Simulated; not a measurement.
# Atoms in LaSe

LaSe (space group Fm3̄m, No. 225), a = 6.017 Å. Cell and atoms were relaxed with PBEsol.

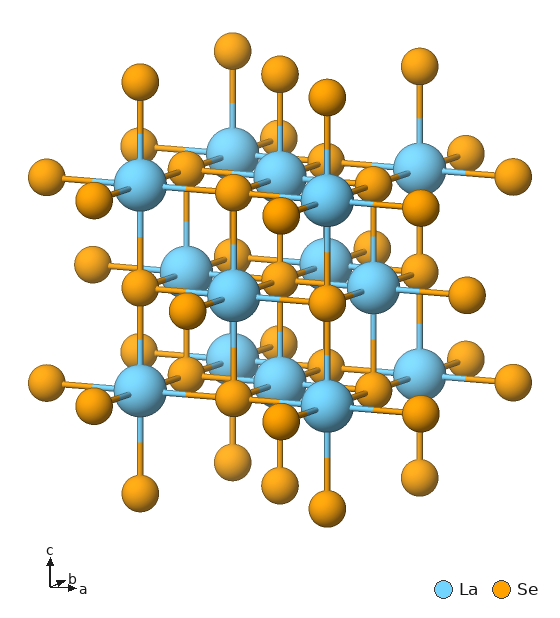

Atoms beyond the cell are drawn where they complete the neighbours of those inside.

**By how many Se atoms is La surrounded, and in which shape?** Six Se, at the corners of a regular octahedron, 3.01 Å away.

**And seen from Se: to which atoms is it bound?** To six La.

**Which formula do these two numbers give?** Each La has 6 bonds to Se and each Se has 6 to La, so there is 6/6 = 1 Se for each La: LaSe.

Run time: 48 s on 4 threads of Arm Neoverse N1, shared host (cell relaxation, PBEsol, LaSe, 2 atoms, k-mesh 10×10×10, cutoff 1496.6 eV).
